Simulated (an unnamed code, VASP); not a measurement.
# Cross-check of RbCl between VASP and the unnamed code

One calculation is typed for both programs; each brings its own data sets and cutoff. How far apart do they land? The cell is taken from a series of runs on this material, whose earlier steps may have relaxed or scaled it; both programs get it as it stands.

Main program and level: unnamed code; plane waves, with VASP 6.6.1 beside it; single point at PBEsol.

## Step 1: Set-up

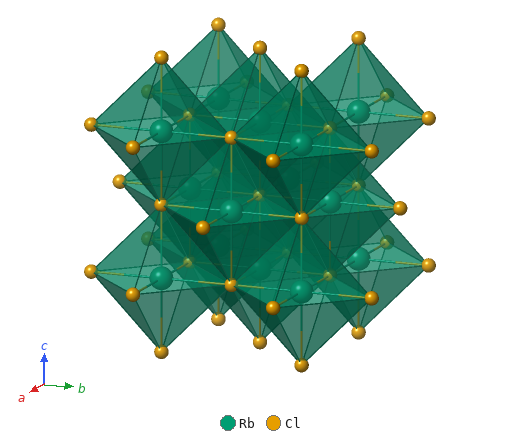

Start, viewed slightly off an axis; rubidium teal, chlorine orange. This picture shows the conventional cell, with its axes. Some periodic images of atoms are drawn too.

## Step 2: unnamed code: single point, PBEsol

The unnamed code runs on its default PAW (the set named soft_2) files.

A single point gives forces, pressure and levels at one fixed geometry, so differences don't come from the geometry; what else differs is listed under the comparison.

Input file input.yaml:

```yaml
crystal:
  lattice:
    - [0.0, 3.274, 3.274]
    - [3.274, 0.0, 3.274]
    - [3.274, 3.274, 0.0]
  atoms:
    - { symbol: Rb, position: [0.0, 0.0, 0.0] }
    - { symbol: Cl, position: [0.5, 0.5, 0.5] }
hamiltonian:
  xc: pbesol
  pseudopotentials: { kind: paw }
kpoints:
  mp_grid: { grid: [9, 9, 9] }
scf:
  occupations: { method: gaussian, width: 0.05 }
  n_extra_bands: 4
output:
  forces: true
  stress: true
  eigenvalues: true
  write_density: true
  write_potential: true
  elf: true
  volumetric_format: npy
```

On the command line:

```
$ dft run input.yaml --threads 2 --pin off --max-ram 4608MiB --backend cpu --events-out ev --progress --plain --runs-dir out
```

Numbers of over 12 decimals in the logs are rounded to 6 here.

Log:

```text
scf.n_extra_bands = 4 over 8 filled bands (N_el = 16.0): the run solves 12 bands
Engine: dft, aarch64-unknown-linux-gnu
Pseudopotentials: kind: paw
Pseudopotential: Rb, paw, valence charge 9, recommended cutoff 420 eV (normal), Rb.paw
Pseudopotential: Cl, paw, valence charge 7, recommended cutoff 420 eV (normal), Cl.paw
Functional definition: PBEsol
  exchange = pbesol_x
  correlation = pbesol_c
Crystal: 2 atoms, lattice volume = 70.189 Å³
Basis set: ecut = 420 eV, 1363 PW (Γ), exchange–correlation on 64×64×64 points (8 copies of the dense FFT grid, shifted against one another)
Bands: 12, of which v1, the nominal top of the filled ones, is band 8 counted from 1 (7 counted from 0)
Symmetry: 48 space group operations
Space group: Fm-3m (ITA 225), of the structure as read, at distance tolerance 4.1e-5 Å
k-points: 35 of 729
Non-local potential: Rb, projectors of the file, l = 0: 3, l = 1: 2, l = 2: 2
Non-local potential: Cl, projectors of the file, l = 0: 2, l = 1: 2, l = 2: 2
PAW form: soft (Blöchl's): semilocal exchange-correlation on the pseudo side does not see the compensation charge
PAW frozen core: Rb, regenerated for the run's functional, and the local potential with it (the file was generated under x = pbe(κ = 0.804, μ = 0.219515), c = pbe(β = 0.066725))
PAW frozen core: Cl, regenerated for the run's functional, and the local potential with it (the file was generated under x = pbe(κ = 0.804, μ = 0.219515), c = pbe(β = 0.066725))
PAW one-centre angular grid: Rb, 110 points (default); XC on 64 Gauss nodes
PAW one-centre angular grid: Cl, 110 points (default); XC on 64 Gauss nodes
Initial density: superposition of atomic densities (neutral atoms: chi_scale 0, normalization atom), corrected by the library's trained network
Initial wavefunctions: pseudopotential atomic-orbital guess
Functional: x = pbesol(κ = 0.804, μ = 0.123457), c = pbesol(β = 0.046)
SCF iter   1: F=—  HF=-4281.684687 eV  |F-HF|=—  |Δ(HF+E_count)|=         —  Δρ=2.87e-3  dr2=9.18e-3  ethr=1.77e-3  ⟨swp⟩=8.2  Hψ=3009  notcnv=0
preconditioner: auto → none  [insulator: Δε(μ)=4.816 eV  Ē_g=13.664 eV  σ=0.050 eV  W_gap=1.00  n_scr=14 (ndim 8)  ℏωp=16.6 eV  f_vac=0.096  D(μ)=0.00/eV (n_scr^D=0)  ε∞_Penn≈2.5]
SCF iter   2: F=—  HF=-4281.682267 eV  |F-HF|=—  |Δ(HF+E_count)|=   2.42e-3  Δρ=9.39e-4  dr2=3.94e-4  ethr=5.74e-5  ⟨swp⟩=2.0  Hψ=1024  notcnv=0
SCF iter   3: F=—  HF=-4281.682195 eV  |F-HF|=—  |Δ(HF+E_count)|=   7.17e-5  Δρ=4.06e-4  dr2=6.56e-5  ethr=2.47e-6  ⟨swp⟩=2.1  Hψ=541  notcnv=0
SCF iter   4: F=—  HF=-4281.682202 eV  |F-HF|=—  |Δ(HF+E_count)|=   7.24e-6  Δρ=8.29e-5  dr2=3.11e-6  ethr=4.10e-7  ⟨swp⟩=1.1  Hψ=434  notcnv=0
iter 5 did not close the SCF: its close was put off for the readings that it lacked (scf_convergence_deferred on its scf_iter line)
SCF iter   5: F=-4281.682203 eV  HF=-4281.682203 eV  |F-HF|=1.89e-8  |Δ(HF+E_count)|=   3.35e-7  Δρ=8.85e-6  dr2=3.98e-8  ethr=1.94e-8  ⟨swp⟩=2.0  Hψ=607  notcnv=0
SCF iter   6: F=-4281.682203 eV  HF=-4281.682203 eV  |F-HF|=6.22e-10  |Δ(HF+E_count)|=   2.17e-8  Δρ=8.14e-7  dr2=2.29e-10  ethr=2.49e-10  ⟨swp⟩=7.0  Hψ=2659  notcnv=0
SCF 1 converged in 6 iterations: F = -4281.682203 eV  dr2 = 2.29e-10
  greatest PAW one-centre occupation: 0.973 electrons in one spin orbital (limit 2), on the Rb atom at site 0 (counted from 0), in its partial waves of l = 0
SCF converged after 6 iterations
Free energy (F): -4281.682203 eV
Harris-Foulkes:  -4281.682203 eV  (|F-HF|=6.22e-10)
Internal energy: -4281.682203 eV  (E = F + TS)
E sigma→0 (E₀):  -4281.682203 eV
Fermi energy:    3.471622 eV
--- Per-component energies (eV) ---
  E_band       = -105.034113
  E_kinetic    = 354.458057
  E_local      = -804.045465  (includes V_loc(G=0)·N_el)
  E_nonlocal   = 203.574495
  E_hartree    = 217.496229
  E_xc         = -235.945350
  E_vxc        = -258.559774  (∫ρ·V_xc dr)
  E_paw        = -3211.083546  (= ΣΔE_a)
  E_vpaw       = -35.454016  (= ΣTr[D̂ρ^β])
  E_aug_tail   = 0.000093  (compensation charges beyond the density's cutoff)
  E_ewald      = -806.338818
  E_core_change = 0.202103  (= ΣΔE_core)
  E_smearing   = -0.000000  (= −TS)
  E_closure    = 0.000000  (closes the sum)
  Σ components = -4281.682203   (vs F -4281.682203, Δ=0.00e0)
--- Forces (eV/Å), atoms counted from 1 ---
  atom   1  Rb    -0.00000000     0.00000000     0.00000000
  atom   2  Cl     0.00000000    -0.00000000    -0.00000000
  max |Σ_I F_I| component: 1.56e-29 eV/Å
--- Stress (GPa, compression-positive) ---
       -0.036363      -0.000000      -0.000000
        0.000000      -0.036363       0.000000
       -0.000000       0.000000      -0.036363
  P = ⅓ Tr σ = -0.0364 GPa (-0.364 kbar)
--- Band table (eV; the first three rows and the last of 35) ---
  k-point 0: bands = [... 4 lower, -6.8683, 1.0259, 1.0259, 1.0259, 5.9168, 8.9294, 8.9294, 8.9294]
  k-point 1: bands = [... 4 lower, -6.8647, 0.8927, 0.9808, 0.9808, 6.2154, 8.8249, 9.0867, 9.0867]
  k-point 2: bands = [... 4 lower, -6.8556, 0.5960, 0.8705, 0.8705, 6.9782, 8.6997, 9.5453, 9.5453]
  k-point 34: bands = [... 4 lower, -6.8580, 0.5443, 0.7494, 0.8046, 8.3363, 8.8676, 10.1706, 10.6407]
```

Run time: 2.6 s. Hardware: 2 threads of Arm Neoverse N1, shared host; peak memory 0.31 GiB.

The run ends at a pressure of -0.04 GPa.

## Step 3: VASP: single point, PBEsol

The same cell, functional, mesh and smearing now go to VASP, with its own data sets and cutoff.

Lines of VASP's logs that name or quote its potential files are left out.

Input file INCAR:

```
SYSTEM = RbCl
PREC = Accurate
ENCUT = 520
EDIFF = 1E-06
NELM = 100
ISMEAR = 0
SIGMA = 0.05
LREAL = .FALSE.
ALGO = Normal
GGA = PS
NBANDS = 14
LORBIT = 11
LWAVE = .FALSE.
LCHARG = .FALSE.
KPAR = 2
ISIF = 2
```

Input file POSCAR:

```
RbCl
1.0
    0.0000000000      3.2740000000      3.2740000000
    3.2740000000      0.0000000000      3.2740000000
    3.2740000000      3.2740000000      0.0000000000
Rb Cl
1 1
Direct
    0.0000000000      0.0000000000      0.0000000000
    0.5000000000      0.5000000000      0.5000000000
```

Input file KPOINTS:

```
Automatic mesh
0
Gamma
9 9 9
0 0 0
```

Potentials, in the order of the species: Rb_sv_GW and Cl_GW (PBE family, release 64).

On the command line:

```
$ mpirun -np 2 vasp_std
```

Log:

```text
[banner, memory and clock lines left out]
running    2 mpi-ranks, on    1 nodes
 distrk:  each k-point on    1 cores,    2 groups
 distr:  one band on    1 cores,    1 groups

 POSCAR found type information on POSCAR RbCl
 POSCAR found :  2 types and       2 ions
|                                                                             |
|               ----> ADVICE to this user running VASP <----                  |
|                                                                             |
|     You enforced a specific xc type in the INCAR file but a different       |
|     [... a line on the potential file left out ...]
|     I HOPE YOU KNOW WHAT YOU ARE DOING!                                     |
|                                                                             |

 LDA part: xc-table for (Slater+PW92), standard interpolation
 POSCAR, INCAR and KPOINTS ok, starting setup
 FFT: planning ... GRIDC
 FFT: planning ... GRID_SOFT
 FFT: planning ... GRID
 WAVECAR not read
 entering main loop
       N       E                     dE             d eps       ncg     rms          rms(c)
DAV:   1     0.974651946065E+02    0.97465E+02   -0.64760E+03   980   0.965E+02
DAV:   2    -0.246243571419E+01   -0.99928E+02   -0.90669E+02  1446   0.176E+02
DAV:   3    -0.930595366239E+01   -0.68435E+01   -0.68068E+01  1304   0.536E+01
DAV:   4    -0.957895224518E+01   -0.27300E+00   -0.27292E+00  1724   0.893E+00
DAV:   5    -0.958001505216E+01   -0.10628E-02   -0.10628E-02  1328   0.614E-01    0.346E+00
DAV:   6    -0.915073055362E+01    0.42928E+00   -0.59163E-01  1190   0.439E+00    0.383E+00
DAV:   7    -0.910045268493E+01    0.50278E-01   -0.11964E-01  1286   0.199E+00    0.230E+00
DAV:   8    -0.910360788595E+01   -0.31552E-02   -0.20715E-02  1762   0.109E+00    0.111E+00
DAV:   9    -0.910364029291E+01   -0.32407E-04   -0.23828E-04  1298   0.120E-01    0.133E+00
DAV:  10    -0.910550858308E+01   -0.18683E-02   -0.34590E-03   992   0.422E-01    0.458E-01
DAV:  11    -0.910555712652E+01   -0.48543E-04   -0.24381E-04  1864   0.796E-02    0.307E-01
DAV:  12    -0.910556159663E+01   -0.44701E-05   -0.67558E-06  1250   0.184E-02    0.336E-01
DAV:  13    -0.910559153757E+01   -0.29941E-04   -0.66395E-05   980   0.621E-02    0.194E-01
DAV:  14    -0.910559310507E+01   -0.15675E-05   -0.36563E-06  1476   0.144E-02    0.119E-01
DAV:  15    -0.910559218027E+01    0.92480E-06   -0.19663E-06  1100   0.138E-02
   1 F= -.91055922E+01 E0= -.91055922E+01  d E =-.877059E-20
```

OUTCAR, selected parts (step 3):

```text
ion  position               nearest neighbor table
   1  0.000  0.000  0.000-
   2  0.500  0.500  0.500-

  LATTYP: Found a face centered cubic cell.
 ALAT       =     6.5480000000

 Subroutine GETGRP returns: Found 48 space group operations
 (whereof 48 operations were pure point group operations)

The static configuration has the point symmetry O_h .

 Found     35 irreducible k-points:

   k-points           NKPTS =     35   k-points in BZ     NKDIM =     35   number of bands    NBANDS=     14

   dimension x,y,z NGX =    36 NGY =   36 NGZ =   36
   dimension x,y,z NGXF=    72 NGYF=   72 NGZF=   72

   ENCUT  =  520.0 eV  38.22 Ry    6.18 a.u.   8.61  8.61  8.61*2*pi/ulx,y,z

   NELECT =      16.0000    total number of electrons

 k-points in reciprocal lattice and weights: Automatic mesh
   0.00000000  0.00000000  0.00000000       0.001
   0.11111111  0.00000000  0.00000000       0.011
   0.22222222  0.00000000  0.00000000       0.011
   0.33333333  0.00000000  0.00000000       0.011
   0.44444444  0.00000000  0.00000000       0.011
   0.11111111  0.11111111  0.00000000       0.008
   0.22222222  0.11111111  0.00000000       0.033
   0.33333333  0.11111111  0.00000000       0.033
   0.44444444  0.11111111  0.00000000       0.033
[...]
-0.33333333  0.44444444  0.11111111       0.033
  -0.33333333  0.44444444  0.22222222       0.033

 average (electrostatic) potential at core
       1 -55.3028       2 -84.2197

 E-fermi :  -0.9869

 k-point     1 :       0.0000    0.0000    0.0000
  band No.  band energies     occupation
    ...
      4      -9.1844      2.00000
      5      -9.1844      2.00000
      6      -1.2916      2.00000
      7      -1.2916      2.00000
      8      -1.2916      2.00000
      9       3.5981      0.00000
     10       6.6096      0.00000
     11       6.6096      0.00000
     12       6.6096      0.00000
     13       7.5861      0.00000
    ...

 k-point     2 :       0.1111    0.0000    0.0000
  band No.  band energies     occupation
    ...
      4      -9.1859      2.00000
      5      -9.1807      2.00000
      6      -1.4248      2.00000
      7      -1.3367      2.00000
      8      -1.3367      2.00000
      9       3.8969      0.00000
     10       6.5050      0.00000
     11       6.7669      0.00000
     12       6.7669      0.00000
     13       7.7765      0.00000
    ...

 k-point     3 :       0.2222    0.0000    0.0000
  band No.  band energies     occupation
    ...
      4      -9.1897      2.00000
      5      -9.1717      2.00000
      6      -1.7217      2.00000
      7      -1.4471      2.00000
      8      -1.4471      2.00000
      9       4.6601      0.00000
     10       6.3797      0.00000
     11       7.2257      0.00000
     12       7.2257      0.00000
     13       8.3082      0.00000
    ...

  Total       -0.0266419     -0.0266419     -0.0266419      0.0000000      0.0000000      0.0000000
  in kB       -0.6081485     -0.6081485     -0.6081485      0.0000000      0.0000000      0.0000000
  external PRESSURE =      -0.6081485 kB  Pullay stress =       0.0000000 kB

  energy-cutoff  :      520.00
  volume of cell :       70.19
      direct lattice vectors                 reciprocal lattice vectors
     0.000000000  3.274000000  3.274000000    -0.152718387  0.152718387  0.152718387
     3.274000000  0.000000000  3.274000000     0.152718387 -0.152718387  0.152718387
     3.274000000  3.274000000  0.000000000     0.152718387  0.152718387 -0.152718387

 POSITION                                       TOTAL-FORCE (eV/Angst)
 -----------------------------------------------------------------------------------
      0.00000      0.00000      0.00000        -0.000000     -0.000000      0.000000
      3.27400      3.27400      3.27400         0.000000      0.000000     -0.000000
 -----------------------------------------------------------------------------------
    total drift:                                0.000000      0.000000      0.000000

  FREE ENERGIE OF THE ION-ELECTRON SYSTEM (eV)
  ---------------------------------------------------
  free  energy   TOTEN  =        -9.1055921803 eV

  energy  without entropy=       -9.1055921803  energy(sigma->0) =       -9.10559218

 total charge
# of ion       s       p       d       f       tot
--------------------------------------------------
    1        2.193   5.660   0.054   0.005   7.912
    2        1.569   3.501   0.001   0.000   5.071
--------------------------------------------------
tot          3.762   9.161   0.056   0.005  12.983

[... 3 further parts left out ...]
```

The run ends at a pressure of -0.06 GPa.

## Step 4: Side by side

Known differences besides the PAW data sets themselves: the cutoff is 420 eV in the unnamed code and 520 eV in VASP; the unnamed code makes its cores anew for this functional, VASP keeps those of its PBE data sets; VASP leaves aspherical gradient terms in its spheres out (LASPH is not set), the unnamed code keeps them. Total energies have different zeros and are not compared.

Compared:

```tsv
quantity	unnamed code	VASP	difference
pressure (GPa)	-0.04	-0.06	+0.02
gap on the k mesh (eV)	4.891	4.890	+0.001
```

## Step 5: What moves the difference

How far does this hang on the set-up? Further runs change one program's set-up at a time, as the table lists.

```tsv
run	difference in gap on the k mesh (eV)
as above	0.0013
VASP with the data sets Rb_sv and Cl_h and a cutoff of 660 eV	0.0033
```

## Step 6: What came out

```json
{
 "difference in gap on the k mesh (single point, PBEsol)": "0.0013 eV"
}
```

What this shows: The difference in gap on the k mesh is 0.0013 eV (single point, PBEsol), within the 0.08 eV picked in this series as the mark of a large difference. For single point, PBEsol: no further run halves the difference in gap on the k mesh (one raises it to 0.0033 eV). Differences of this kind measure data sets and numerical settings, not the functional's error against experiment.

[Lines on the potential files, build, host, timing and source positions are cut from VASP's logs without a mark.]

[Logs are printed without paths, hosts, clocks, repeated set-up lines and the standing remarks that a program may print on its own settings, such as how far it seeks lower states.]

[Hosts, paths, dates, database ids (printed as entryN), source tags and the programs' standing remarks are cut or masked in the printed files.]
